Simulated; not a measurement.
# SrTl2: the cost of one run

Computed with an electronic-structure code (DFT PBE, scalar-relativistic, plane waves, PAW, unless a step's input says otherwise).

### Step 1. Starting point

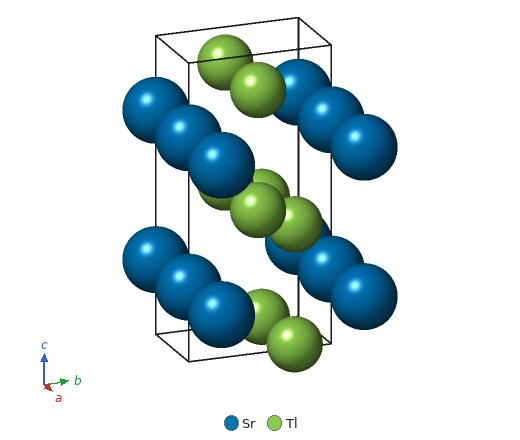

The starting structure, seen slightly off an axis (strontium blue, thallium green). 2×1×1 cells are drawn. Atoms on the faces are drawn again on the opposite ones.

Structure file:

```cif
data_structure
_symmetry_space_group_name_H-M 'P6_3/mmc'
_symmetry_Int_Tables_number 194
_cell_length_a 5.2103
_cell_length_b 5.2103
_cell_length_c 8.4391
_cell_angle_alpha 90.000
_cell_angle_beta 90.000
_cell_angle_gamma 120.000
_cell_volume 198.40
loop_
_atom_site_label
_atom_site_type_symbol
_atom_site_symmetry_multiplicity
_atom_site_Wyckoff_symbol
_atom_site_fract_x
_atom_site_fract_y
_atom_site_fract_z
_atom_site_occupancy
Sr1 Sr 2 b 0.00000 0.00000 0.25000 1
Tl1 Tl 4 f 0.33333 0.66667 0.45086 1
```

This cell was relaxed beforehand with the same method: volume 33.07 Å³/atom, gap on the mesh none (metal).

### Step 2. Level of theory: r2SCAN

File input.yaml:

```yaml
crystal:
  lattice:
    - [5.21026481, 0.0, 0.0]
    - [-2.605132405, 4.5122216859, 0.0]
    - [0.0, 0.0, 8.4391488001]
  atoms:
    - { symbol: Sr, position: [0.0, 0.0, 0.25] }
    - { symbol: Sr, position: [0.0, 0.0, 0.75] }
    - { symbol: Tl, position: [0.3333333333, 0.6666666667, 0.450858183] }
    - { symbol: Tl, position: [0.6666666667, 0.3333333333, 0.950858183] }
    - { symbol: Tl, position: [0.3333333333, 0.6666666667, 0.049141817] }
    - { symbol: Tl, position: [0.6666666667, 0.3333333333, 0.549141817] }
basis:
  ecutwfc: 500
kpoints:
  mp_grid: { grid: [9, 9, 4] }
  band_path:
    path:
      - [[0.0, 0.0, 0.0], [0.5, 0.0, 0.0], [0.33333333, 0.33333333, 0.0], [0.0, 0.0, 0.0], [0.0, 0.0, 0.5], [0.5, 0.0, 0.5], [0.33333333, 0.33333333, 0.5], [0.0, 0.0, 0.5]]
      - [[0.5, 0.0, 0.5], [0.5, 0.0, 0.0]]
      - [[0.33333333, 0.33333333, 0.5], [0.33333333, 0.33333333, 0.0]]
    npoints: 14
hamiltonian:
  xc: r2scan
scf:
  occupations: { method: gaussian, width: 0.1 }
  n_extra_bands: 15
output:
  forces: true
  stress: true
  eigenvalues: true
  populations: true
  dos: { projected: true, de: 0.02, nscf_kmesh: { grid: [14, 14, 6] } }
  bader: true
  write_density: true
  write_potential: true
  elf: true
  volumetric_format: npy
```

Launch:

```sh
$ dft run input.yaml --threads 1 --pin off --max-ram 2560MiB --backend cpu --events-out ev --progress --plain --runs-dir out
```

**Question.** How long does this run take on 1 thread of Arm Neoverse V1, shared host, and how much memory does it need?

About 3.4 min, with a peak of 1.3 GiB.
